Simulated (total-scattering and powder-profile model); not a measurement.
# Cs₂AgF₄: G(r) from the crystal structure

Cs₂AgF₄ in the tetragonal space group I4/mmm, a = 4.581 Å and c = 14.192 Å. The reduced pair distribution function G(r) below was computed from this structure for X-rays, with data up to Q = 24 Å⁻¹.

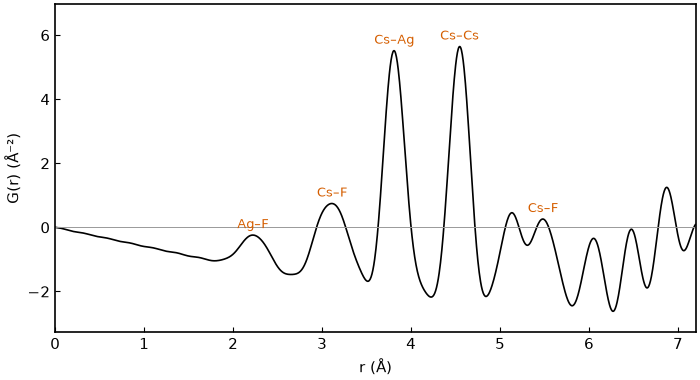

Ag–F pairs make the first peak, at 2.22 Å. In the structure Ag has two F neighbours at 2.13 Å. Ag–F pairs at 2.29 Å lie under the same peak or beside it. Next come Cs–F pairs at 2.98 to 3.03 Å and F–F pairs at 3.13 to 3.24 Å. Below the first distance there are no pairs, so G(r) falls along −4πρ₀r, here with ρ₀ = 0.047 atoms/Å³. With X-rays a pair counts by the product of its electrons: Cs–Cs weighs 37 times as much as F–F.

```
 pair  distance (Å)  neighbours per first atom
 Ag–F          2.13                          2
 Ag–F          2.29                          4
 Cs–F  2.98 to 3.03                          5
  F–F  3.13 to 3.24                          6
 Cs–F          3.24                          4
Cs–Ag          3.80                          4
Cs–Cs          3.97                          1
```
